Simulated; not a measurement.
Geometry relaxation, with input and output: MnSnH5 (part 1 of 2)

- system: MnSnH5 (7 atoms in the cell)
- method: DFT PBE, scalar-relativistic, plane waves, PAW, spin-polarised

The structure was made by a generator, so it may or may not be a known phase. Figures and captions count atoms from 1; the log counts them from 0 in places.

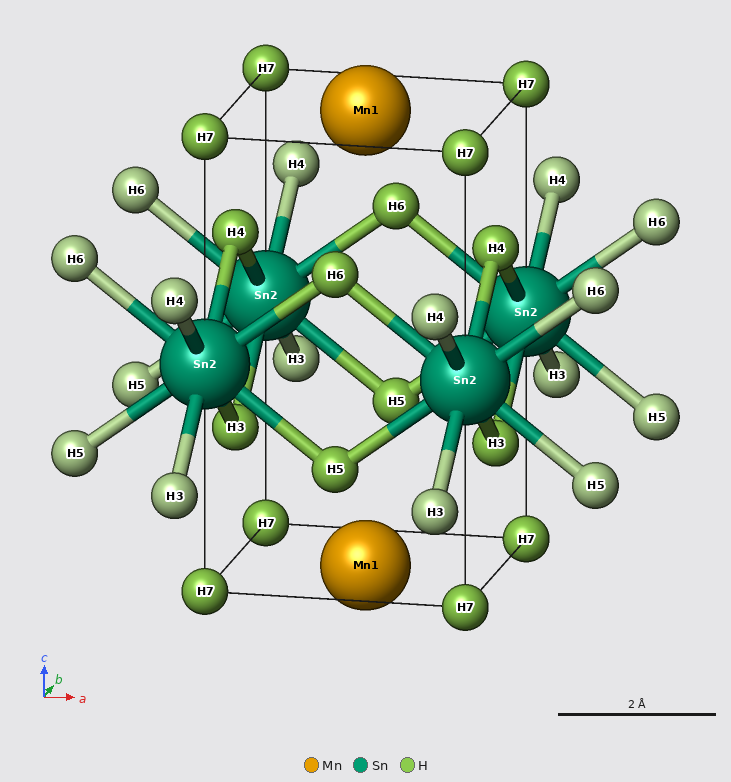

The starting structure (ball-and-stick view of the cell of the calculation, seen slightly off an axis; neighbours outside the cell are drawn fainter; atoms are numbered from 1 in the order of the input). An atom can appear more than once, as a periodic image.

**Input file**
```yaml
crystal:
  lattice:
    - [3.4234097, 0.0, 0.0]
    - [0.0, 3.4234097, 0.0]
    - [0.0, 0.0, 6.0350348]
  atoms:
    - { symbol: Mn, position: [0.5, 0.5, 0.0], spin: 4.0 }
    - { symbol: Sn, position: [0.0, 0.0, 0.5] }
    - { symbol: H, position: [0.0, 0.5, 0.28575221] }
    - { symbol: H, position: [0.0, 0.5, 0.71424779] }
    - { symbol: H, position: [0.5, 0.0, 0.28575221] }
    - { symbol: H, position: [0.5, 0.0, 0.71424779] }
    - { symbol: H, position: [0.0, 0.0, 0.0] }
basis:
  ecutwfc: 420
kpoints:
  mp_grid: { grid: [6, 6, 4] }
hamiltonian:
  xc: pbe
scf:
  occupations: { method: gaussian, width: 0.1 }
  lower_state_search: "off"
output:
  forces: true
  stress: true
  eigenvalues: true
  populations: true
magnetization:
  spin_polarized: true
relax:
  adjacent_minimum: "off"
  f_tol: 0.04
  max_steps: 70
  cell: { stress_tol: 0.4 }
```

Run on 1 thread of AMD EPYC (Zen 3), 24 GiB of memory available, shared host.

Launched with:
```bash
dft run input.yaml --threads 1 --pin off --max-ram 2560MiB --backend cpu --events-out ev --progress --plain --runs-dir out
```

**The program's output**
```
Engine: dft, x86_64-unknown-linux-gnu
Pseudopotentials: kind: paw
Pseudopotential: Mn, paw, valence charge 15, recommended cutoff 420 eV (normal), Mn.paw
Pseudopotential: Sn, paw, valence charge 14, recommended cutoff 420 eV (normal), Sn.paw
Pseudopotential: H, paw, valence charge 1, recommended cutoff 420 eV (normal), H.paw
Functional definition: PBE
  parameter kappa = 0.804
  parameter beta = 0.06672455060314922
  exchange = pbe_x(kappa = kappa, mu = beta*pi^2/3)
  correlation = pbe_c(beta = beta)
Crystal: 7 atoms, lattice volume = 70.729 Å³
Basis set: ecut = 420 eV, 1361 PW (Γ), exchange–correlation on 48×48×90 points (8 copies of the dense FFT grid, shifted against one another)
Bands: 26, of which v1, the nominal top of the filled ones, is band 17 counted from 1 (16 counted from 0)
Symmetry: 16 space group operations
Space group: P4/mmm (ITA 123), of the structure as read, at distance tolerance 4.1e-5 Å
Magnetic group: BNS 123.339 (UNI 999), of the structure as read, at distance tolerance 4.1e-5 Å
k-points: 30 of 144
Non-local potential: Mn, projectors of the file, l = 0: 3, l = 1: 2, l = 2: 3, l = 3: 1
Non-local potential: Sn, projectors of the file, l = 0: 2, l = 1: 2, l = 2: 2, l = 3: 2
Non-local potential: H, projectors of the file, l = 0: 2, l = 1: 1
PAW form: soft (Blöchl's): semilocal exchange-correlation on the pseudo side does not see the compensation charge
PAW one-centre angular grid: Mn, 590 points (default); XC on 64 Gauss nodes
PAW one-centre angular grid: Sn, 590 points (default); XC on 64 Gauss nodes
PAW one-centre angular grid: H, 110 points (default); XC on 64 Gauss nodes
Initial density: superposition of atomic densities (chi_scale 0.1, normalization cell, long waves kept (reshape's long-wave potential 0.44 eV rms))
Starting moments: Σ|m| = 4 μB on 1 of 7 sites
Initial wavefunctions: pseudopotential atomic-orbital guess
Functional: x = pbe(κ = 0.804, μ = 0.2195149727645171), c = pbe(β = 0.06672455060314922)
SCF iter   1: F=—  HF=-10000.171203 eV  |F-HF|=—  |Δ(HF+E_count)|=         —  Δρ=6.09e-2 (↑6.09e-2 ↓6.06e-2)  dr2=1.79e1  dr2_m=2.69e-2  M=3.859 μB ∫|m|=3.875 μB  β_m=0.30  ethr=3.10e-3  ⟨swp⟩=5.4  Hψ=6267  notcnv=0  defer=20
preconditioner: auto → Kerker (q_TF=auto, 2.415 Å⁻¹)  [metal: Δε(μ)=0.004 eV  Ē_g=13.428 eV  σ=0.100 eV  W_gap=0.02  n_scr=16 (ndim 8)  ℏωp=22.5 eV  f_vac=0.000  D(μ)=4.16/eV (n_scr^D=38)]
spin=Collinear: Kerker preconditioning applied to the charge; magnetization (m = ρ↑ − ρ↓) channel mixes plain (no charge-response kernel on spin).
SCF iter   2: F=—  HF=-9998.576540 eV  |F-HF|=—  |Δ(HF+E_count)|=    1.59e0  Δρ=3.81e-2 (↑3.00e-2 ↓3.81e-2)  dr2=3.23e0  dr2_m=3.08e-1  M=4.449 μB ∫|m|=4.545 μB  β_m=0.30  ethr=3.10e-3  ⟨swp⟩=2.9  Hψ=3602  notcnv=0  defer=132
Mixer restart at iter 2: flushing history
spin-set hold released at iteration 2 (the charge has settled, or the pull on large starting moments outlasts its swing): the magnetisation degrees of freedom join the quasi-Newton model from the next iteration; the mixer history was flushed
SCF iter   3: F=—  HF=-9998.164173 eV  |F-HF|=—  |Δ(HF+E_count)|=   4.12e-1  Δρ=2.57e-2 (↑2.57e-2 ↓2.38e-2)  dr2=2.08e0  dr2_m=1.83e-1  M=4.441 μB ∫|m|=4.540 μB  β_m=0.62  ethr=3.10e-3  ⟨swp⟩=2.0  Hψ=2281  notcnv=0  defer=141
SCF iter   4: F=—  HF=-9997.781937 eV  |F-HF|=—  |Δ(HF+E_count)|=   3.82e-1  Δρ=1.92e-2 (↑1.47e-2 ↓1.92e-2)  dr2=6.84e-1  dr2_m=9.85e-3  M=4.525 μB ∫|m|=4.664 μB  β_m=0.52  ethr=3.10e-3  ⟨swp⟩=2.7  Hψ=2433  notcnv=0  defer=149
SCF iter   5: F=—  HF=-9997.642979 eV  |F-HF|=—  |Δ(HF+E_count)|=   1.39e-1  Δρ=3.86e-3 (↑3.34e-3 ↓3.86e-3)  dr2=4.13e-2  dr2_m=1.93e-3  M=4.497 μB ∫|m|=4.653 μB  β_m=0.76  ethr=2.01e-3  ⟨swp⟩=2.1  Hψ=2602  notcnv=0  defer=159
SCF iter   6: F=—  HF=-9997.641424 eV  |F-HF|=—  |Δ(HF+E_count)|=   1.55e-3  Δρ=1.71e-3 (↑1.24e-3 ↓1.71e-3)  dr2=7.01e-3  dr2_m=4.80e-4  M=4.488 μB ∫|m|=4.661 μB  β_m=0.78  ethr=1.21e-4  ⟨swp⟩=2.0  Hψ=1942  notcnv=0  defer=159
SCF iter   7: F=—  HF=-9997.642667 eV  |F-HF|=—  |Δ(HF+E_count)|=   1.24e-3  Δρ=1.19e-3 (↑6.24e-4 ↓1.19e-3)  dr2=4.12e-3  dr2_m=8.92e-5  M=4.485 μB ∫|m|=4.660 μB  β_m=0.89  ethr=2.06e-5  ⟨swp⟩=1.1  Hψ=1417  notcnv=0  defer=159
SCF iter   8: F=—  HF=-9997.642952 eV  |F-HF|=—  |Δ(HF+E_count)|=   2.85e-4  Δρ=2.05e-4 (↑2.05e-4 ↓2.02e-4)  dr2=1.06e-4  dr2_m=3.26e-6  M=4.491 μB ∫|m|=4.666 μB  β_m=0.95  ethr=1.21e-5  ⟨swp⟩=2.0  Hψ=1807  notcnv=0  defer=159
SCF iter   9: F=—  HF=-9997.642982 eV  |F-HF|=—  |Δ(HF+E_count)|=   2.93e-5  Δρ=1.04e-4 (↑8.64e-5 ↓1.04e-4)  dr2=2.82e-5  dr2_m=1.44e-7  M=4.492 μB ∫|m|=4.666 μB  β_m=0.97  ethr=3.12e-7  ⟨swp⟩=2.2  Hψ=1867  notcnv=0  defer=159
SCF iter  10: F=—  HF=-9997.642993 eV  |F-HF|=—  |Δ(HF+E_count)|=   1.16e-5  Δρ=4.96e-5 (↑2.14e-5 ↓4.96e-5)  dr2=4.08e-6  dr2_m=2.66e-7  M=4.491 μB ∫|m|=4.665 μB  β_m=0.99  ethr=8.30e-8  ⟨swp⟩=2.4  Hψ=2245  notcnv=0  defer=159
SCF iter  11: F=—  HF=-9997.642994 eV  |F-HF|=—  |Δ(HF+E_count)|=   9.17e-8  Δρ=8.73e-6 (↑5.55e-6 ↓8.73e-6)  dr2=1.40e-7  dr2_m=7.56e-9  M=4.491 μB ∫|m|=4.666 μB  β_m=0.99  ethr=1.20e-8  ⟨swp⟩=1.8  Hψ=1763  notcnv=0  defer=159
iter 12 did not close the SCF: its close was put off until two iterations running show no level that it waits for move by more than its bar (scf_convergence_deferred on its scf_iter line)
SCF iter  12: F=-9997.642994 eV  HF=-9997.642994 eV  |F-HF|=1.80e-9  |Δ(HF+E_count)|=   4.60e-8  Δρ=1.70e-6 (↑1.70e-6 ↓1.29e-6)  dr2=3.91e-9  dr2_m=3.15e-10  M=4.491 μB ∫|m|=4.666 μB  β_m=0.99  ethr=2.94e-10  ⟨swp⟩=9.9  Hψ=7678  notcnv=0
iter 13 did not close the SCF: its close was put off until two iterations running show no level that it waits for move by more than its bar (scf_convergence_deferred on its scf_iter line)
SCF iter  13: F=-9997.642994 eV  HF=-9997.642994 eV  |F-HF|=6.91e-11  |Δ(HF+E_count)|=   3.10e-9  Δρ=4.52e-7 (↑4.52e-7 ↓3.27e-7)  dr2=3.09e-10  dr2_m=2.12e-11  M=4.491 μB ∫|m|=4.666 μB  β_m=1.00  ethr=1.15e-11  ⟨swp⟩=1.6  Hψ=4138  notcnv=0
SCF iter  14: F=-9997.642994 eV  HF=-9997.642994 eV  |F-HF|=6.18e-11  |Δ(HF+E_count)|=  2.22e-10  Δρ=1.69e-7 (↑1.69e-7 ↓1.58e-7)  dr2=7.80e-11  dr2_m=6.48e-13  M=4.491 μB ∫|m|=4.666 μB  ethr=1.00e-12  ⟨swp⟩=1.0  Hψ=3945  notcnv=0
SCF 1 converged in 14 iterations: F = -9997.642994 eV  dr2 = 7.80e-11
  greatest PAW one-centre occupation: 1.003 electrons in one spin orbital (limit 2), on the Mn atom at site 0 (counted from 0), in its partial waves of l = 1
relax step   1: F+E_penalty+E_count = -9997.64299358 eV  Δ(F+E_penalty+E_count) = +0.000e0 eV  max|allowed force component| = 1.499e-1 eV/Å  Δτ_max = 0.0000 Å  P = -5.790 GPa  Ω = 70.729 Å³  (14 SCF iters, dr2 threshold 1.00e-7 eV, accepted)
Crystal: 7 atoms, lattice volume = 61.145 Å³
Basis set: ecut = 420 eV, 1211 PW (Γ), exchange–correlation on 48×48×90 points (8 copies of the dense FFT grid, shifted against one another)
Initial density: handed on by an earlier stage of this run
Starting moments: Σ|m| = 4 μB on 1 of 7 sites; this step starts from the density that it was given
Initial wavefunctions: those handed on with the density
iter 1 solved again at ethr=1.99e-3 eV; its pass at ethr=3.10e-3 eV (dr2=6.75e-1 eV) is discarded
SCF iter   1: F=—  HF=-9997.989023 eV  |F-HF|=—  |Δ(HF+E_count)|=         —  Δρ=1.99e-2 (↑6.71e-3 ↓1.99e-2)  dr2=6.76e-1  dr2_m=7.22e-2  M=4.161 μB ∫|m|=4.325 μB  β_m=0.30  ethr=1.99e-3  ⟨swp⟩=1.1  Hψ=8241  notcnv=0
preconditioner: auto → Kerker (q_TF=auto, 2.474 Å⁻¹)  [metal: Δε(μ)=0.058 eV  Ē_g=15.269 eV  σ=0.100 eV  W_gap=0.30  n_scr=16 (ndim 8)  ℏωp=24.2 eV  f_vac=0.000  D(μ)=2.10/eV (n_scr^D=16)]
spin=Collinear: Kerker preconditioning applied to the charge; magnetization (m = ρ↑ − ρ↓) channel mixes plain (no charge-response kernel on spin).
SCF iter   2: F=—  HF=-9997.940120 eV  |F-HF|=—  |Δ(HF+E_count)|=   4.89e-2  Δρ=9.90e-3 (↑9.90e-3 ↓8.71e-3)  dr2=2.08e-1  dr2_m=3.30e-2  M=4.202 μB ∫|m|=4.384 μB  β_m=0.42  ethr=1.99e-3  ⟨swp⟩=2.0  Hψ=2083  notcnv=0
SCF iter   3: F=—  HF=-9997.916829 eV  |F-HF|=—  |Δ(HF+E_count)|=   2.33e-2  Δρ=6.40e-3 (↑2.95e-3 ↓6.40e-3)  dr2=1.27e-1  dr2_m=7.49e-3  M=4.173 μB ∫|m|=4.368 μB  β_m=0.46  ethr=6.12e-4  ⟨swp⟩=2.0  Hψ=2236  notcnv=0  defer=45
SCF iter   4: F=—  HF=-9997.896576 eV  |F-HF|=—  |Δ(HF+E_count)|=   2.03e-2  Δρ=1.80e-3 (↑1.17e-3 ↓1.80e-3)  dr2=7.46e-3  dr2_m=5.73e-4  M=4.189 μB ∫|m|=4.397 μB  β_m=0.73  ethr=3.74e-4  ⟨swp⟩=2.0  Hψ=2042  notcnv=0  defer=47
SCF iter   5: F=—  HF=-9997.895978 eV  |F-HF|=—  |Δ(HF+E_count)|=   5.98e-4  Δρ=1.01e-3 (↑1.01e-3 ↓2.89e-4)  dr2=9.95e-4  dr2_m=1.07e-4  M=4.200 μB ∫|m|=4.408 μB  β_m=0.76  ethr=2.19e-5  ⟨swp⟩=2.0  Hψ=2161  notcnv=0  defer=59
SCF iter   6: F=—  HF=-9997.896011 eV  |F-HF|=—  |Δ(HF+E_count)|=   3.36e-5  Δρ=2.77e-4 (↑2.77e-4 ↓1.87e-4)  dr2=1.64e-4  dr2_m=2.85e-6  M=4.204 μB ∫|m|=4.413 μB  β_m=0.88  ethr=2.93e-6  ⟨swp⟩=1.1  Hψ=1534  notcnv=0  defer=61
SCF iter   7: F=—  HF=-9997.896032 eV  |F-HF|=—  |Δ(HF+E_count)|=   2.05e-5  Δρ=5.61e-5 (↑5.61e-5 ↓5.24e-5)  dr2=1.13e-5  dr2_m=4.96e-8  M=4.205 μB ∫|m|=4.415 μB  β_m=0.94  ethr=4.83e-7  ⟨swp⟩=2.1  Hψ=1810  notcnv=0  defer=61
SCF iter   8: F=—  HF=-9997.896036 eV  |F-HF|=—  |Δ(HF+E_count)|=   4.22e-6  Δρ=3.84e-5 (↑3.84e-5 ↓1.54e-5)  dr2=1.78e-6  dr2_m=1.07e-7  M=4.205 μB ∫|m|=4.415 μB  β_m=0.94  ethr=3.32e-8  ⟨swp⟩=2.0  Hψ=1809  notcnv=0  defer=62
iter 9 did not close the SCF: its close was put off until two iterations running show no level that it waits for move by more than its bar (scf_convergence_deferred on its scf_iter line)
SCF iter   9: F=-9997.896036 eV  HF=-9997.896036 eV  |F-HF|=3.15e-7  |Δ(HF+E_count)|=   1.47e-7  Δρ=1.29e-5 (↑9.72e-6 ↓1.29e-5)  dr2=3.92e-7  dr2_m=3.63e-9  M=4.205 μB ∫|m|=4.415 μB  β_m=0.97  ethr=2.06e-9  ⟨swp⟩=7.8  Hψ=7253  notcnv=0
iter 10 did not close the SCF: its close was put off until two iterations running show no level that it waits for move by more than its bar (scf_convergence_deferred on its scf_iter line)
SCF iter  10: F=-9997.896036 eV  HF=-9997.896036 eV  |F-HF|=3.44e-8  |Δ(HF+E_count)|=   2.46e-8  Δρ=4.46e-6 (↑3.22e-6 ↓4.46e-6)  dr2=4.01e-8  dr2_m=5.37e-10  M=4.205 μB ∫|m|=4.415 μB  β_m=0.93  ethr=1.15e-9  ⟨swp⟩=2.0  Hψ=4269  notcnv=0
SCF iter  11: F=-9997.896036 eV  HF=-9997.896036 eV  |F-HF|=1.09e-9  |Δ(HF+E_count)|=   4.03e-9  Δρ=8.12e-7 (↑8.12e-7 ↓8.12e-7)  dr2=1.19e-9  dr2_m=1.10e-11  M=4.205 μB ∫|m|=4.415 μB  ethr=1.18e-10  ⟨swp⟩=2.0  Hψ=4270  notcnv=0
SCF 2 converged in 11 iterations: F = -9997.896036 eV  dr2 = 1.19e-9
relax step   2: F+E_penalty+E_count = -9997.89603600 eV  Δ(F+E_penalty+E_count) = -2.530e-1 eV  max|allowed force component| = 3.433e-1 eV/Å  Δτ_max = 0.0834 Å  P = +1.243 GPa  Ω = 61.145 Å³  energy of the carried Pulay correction = +1.120e-2 eV  (11 SCF iters, dr2 threshold 7.00e-7 eV, accepted)
[... from here on the SCF iterations and repeated set-up lines of each step are left out, up to the last step ...]
SCF 3 converged in 10 iterations: F = -9998.113429 eV  dr2 = 4.63e-8
relax step   3: F+E_penalty+E_count = -9998.11342916 eV  Δ(F+E_penalty+E_count) = -2.174e-1 eV  max|allowed force component| = 4.812e-1 eV/Å  Δτ_max = 0.1271 Å  P = +2.167 GPa  Ω = 57.810 Å³  energy of the carried Pulay correction = +1.549e-2 eV  (10 SCF iters, dr2 threshold 7.00e-7 eV, accepted)
SCF 4 converged in 11 iterations: F = -9998.559460 eV  dr2 = 1.54e-8
relax step   4: F+E_penalty+E_count = -9998.55945998 eV  Δ(F+E_penalty+E_count) = -4.460e-1 eV  max|allowed force component| = 5.631e-1 eV/Å  Δτ_max = 0.1965 Å  P = +0.389 GPa  Ω = 55.397 Å³  energy of the carried Pulay correction = +1.874e-2 eV  (11 SCF iters, dr2 threshold 7.00e-7 eV, accepted)
SCF 5 converged in 36 iterations: F = -9999.262489 eV  dr2 = 2.27e-9
relax step   5: F+E_penalty+E_count = -9999.26248882 eV  Δ(F+E_penalty+E_count) = -7.030e-1 eV  max|allowed force component| = 7.050e-1 eV/Å  Δτ_max = 0.1994 Å  P = -5.423 GPa  Ω = 53.885 Å³  energy of the carried Pulay correction = +2.084e-2 eV  (36 SCF iters, dr2 threshold 7.00e-7 eV, accepted)
SCF 6 converged in 13 iterations: F = -9999.541313 eV  dr2 = 3.36e-8
relax step   6: F+E_penalty+E_count = -9999.54131271 eV  Δ(F+E_penalty+E_count) = -2.788e-1 eV  max|allowed force component| = 3.481e-1 eV/Å  Δτ_max = 0.1738 Å  P = +12.946 GPa  Ω = 48.326 Å³  energy of the carried Pulay correction = +2.901e-2 eV  (13 SCF iters, dr2 threshold 7.00e-7 eV, accepted)
SCF 7 converged in 14 iterations: F = -9999.727506 eV  dr2 = 1.29e-8
relax step   7: F+E_penalty+E_count = -9999.72750557 eV  Δ(F+E_penalty+E_count) = -1.862e-1 eV  max|allowed force component| = 1.737e-1 eV/Å  Δτ_max = 0.0389 Å  P = +0.225 GPa  Ω = 52.625 Å³  energy of the carried Pulay correction = +2.263e-2 eV  (14 SCF iters, dr2 threshold 7.00e-7 eV, accepted)
SCF 8 converged in 10 iterations: F = -9999.763433 eV  dr2 = 1.86e-8
relax step   8: F+E_penalty+E_count = -9999.76343266 eV  Δ(F+E_penalty+E_count) = -3.593e-2 eV  max|allowed force component| = 8.147e-2 eV/Å  Δτ_max = 0.0302 Å  P = +0.470 GPa  Ω = 53.372 Å³  energy of the carried Pulay correction = +2.156e-2 eV  (10 SCF iters, dr2 threshold 7.00e-7 eV, accepted)
SCF 9 converged in 10 iterations: F = -9999.770939 eV  dr2 = 2.15e-8
relax step   9: F+E_penalty+E_count = -9999.77093913 eV  Δ(F+E_penalty+E_count) = -7.506e-3 eV  max|allowed force component| = 3.756e-3 eV/Å  Δτ_max = 0.0284 Å  P = -0.119 GPa  Ω = 54.447 Å³  energy of the carried Pulay correction = +2.005e-2 eV  (10 SCF iters, dr2 threshold 7.00e-7 eV, accepted)
Basis set: ecut = 420 eV, 1075 PW (Γ), exchange–correlation on 40×40×96 points (8 copies of the dense FFT grid, shifted against one another)
Initial wavefunctions: pseudopotential atomic-orbital guess (no wavefunctions were taken with the density)
iter 1 solved again at ethr=8.25e-8 eV; its pass at ethr=3.10e-3 eV (dr2=2.80e-5 eV) is discarded
SCF iter   1: F=—  HF=-9999.768663 eV  |F-HF|=—  |Δ(HF+E_count)|=         —  Δρ=3.35e-4 (↑3.21e-4 ↓3.35e-4)  dr2=2.01e-5  dr2_m=2.50e-7  M=0.393 μB ∫|m|=0.558 μB  β_m=0.30  ethr=8.25e-8  ⟨swp⟩=3.0  Hψ=10494  notcnv=0
preconditioner: auto → Kerker (q_TF=auto, 2.522 Å⁻¹)  [metal: Δε(μ)=0.034 eV  Ē_g=16.366 eV  σ=0.100 eV  W_gap=0.19  n_scr=16 (ndim 8)  ℏωp=25.7 eV  f_vac=0.000  D(μ)=2.90/eV (n_scr^D=26)]
spin=Collinear: Kerker preconditioning applied to the charge; magnetization (m = ρ↑ − ρ↓) channel mixes plain (no charge-response kernel on spin).
SCF iter   2: F=—  HF=-9999.768868 eV  |F-HF|=—  |Δ(HF+E_count)|=   2.05e-4  Δρ=3.50e-4 (↑2.83e-4 ↓3.50e-4)  dr2=1.20e-4  dr2_m=1.27e-6  M=0.394 μB ∫|m|=0.559 μB  β_m=0.62  ethr=5.90e-8  ⟨swp⟩=2.1  Hψ=2478  notcnv=0
SCF iter   3: F=—  HF=-9999.769041 eV  |F-HF|=—  |Δ(HF+E_count)|=   1.73e-4  Δρ=2.66e-4 (↑1.49e-4 ↓2.66e-4)  dr2=9.91e-5  dr2_m=2.51e-6  M=0.392 μB ∫|m|=0.557 μB  β_m=0.55  ethr=5.90e-8  ⟨swp⟩=2.0  Hψ=2046  notcnv=0
SCF iter   4: F=—  HF=-9999.769062 eV  |F-HF|=—  |Δ(HF+E_count)|=   2.09e-5  Δρ=7.70e-5 (↑2.86e-5 ↓7.70e-5)  dr2=8.42e-6  dr2_m=3.62e-7  M=0.392 μB ∫|m|=0.558 μB  β_m=0.78  ethr=5.90e-8  ⟨swp⟩=2.2  Hψ=2051  notcnv=0
SCF iter   5: F=—  HF=-9999.769068 eV  |F-HF|=—  |Δ(HF+E_count)|=   5.82e-6  Δρ=3.12e-5 (↑7.20e-6 ↓3.12e-5)  dr2=1.20e-6  dr2_m=8.42e-8  M=0.393 μB ∫|m|=0.558 μB  β_m=0.84  ethr=2.48e-8  ⟨swp⟩=1.0  Hψ=1560  notcnv=0
SCF iter   6: F=—  HF=-9999.769061 eV  |F-HF|=—  |Δ(HF+E_count)|=   6.80e-6  Δρ=5.74e-6 (↑5.74e-6 ↓1.58e-6)  dr2=1.27e-8  dr2_m=5.80e-9  M=0.393 μB ∫|m|=0.558 μB  β_m=0.92  ethr=3.54e-9  ⟨swp⟩=1.0  Hψ=1560  notcnv=0
iter 7 did not close the SCF: its close was put off for a magnetic moment that had not settled (scf_convergence_deferred on its scf_iter line)
SCF iter   7: F=-9999.769065 eV  HF=-9999.769065 eV  |F-HF|=6.68e-10  |Δ(HF+E_count)|=   3.29e-6  Δρ=2.94e-6 (↑2.94e-6 ↓1.99e-6)  dr2=1.58e-9  dr2_m=2.48e-9  M=0.392 μB ∫|m|=0.558 μB  β_m=0.96  ethr=1.32e-11  ⟨swp⟩=4.8  Hψ=5648  notcnv=0
SCF iter   8: F=—  HF=-9999.769065 eV  |F-HF|=—  |Δ(HF+E_count)|=   4.07e-9  Δρ=1.53e-6 (↑1.14e-6 ↓1.53e-6)  dr2=5.61e-9  dr2_m=2.34e-11  M=0.392 μB ∫|m|=0.558 μB  β_m=0.88  ethr=4.64e-12  ⟨swp⟩=2.0  Hψ=2598  notcnv=0
SCF iter   9: F=-9999.769065 eV  HF=-9999.769065 eV  |F-HF|=7.08e-10  |Δ(HF+E_count)|=  1.31e-10  Δρ=6.05e-7 (↑3.86e-7 ↓6.05e-7)  dr2=8.00e-10  dr2_m=6.85e-12  M=0.392 μB ∫|m|=0.558 μB  ethr=4.64e-12  ⟨swp⟩=2.0  Hψ=4314  notcnv=0
SCF 10 converged in 9 iterations: F = -9999.769065 eV  dr2 = 8.00e-10
relax step  10: F+E_penalty+E_count = -9999.76906463 eV  Δ(F+E_penalty+E_count) = +1.874e-3 eV  max|allowed force component| = 3.099e-3 eV/Å  Δτ_max = 0.0000 Å  P = -0.121 GPa  Ω = 54.447 Å³  stress off target by 3.08e-1 GPa  SCF on the basis re-selected at this cell (its energy is not comparable with the rows above)  (9 SCF iters)
```

The PBE cell relaxation behind this (7 atoms in its input) needed 89 s of wall time on one thread of AMD EPYC 7B13 (Zen 3). The machine was shared, and the program was a development build.
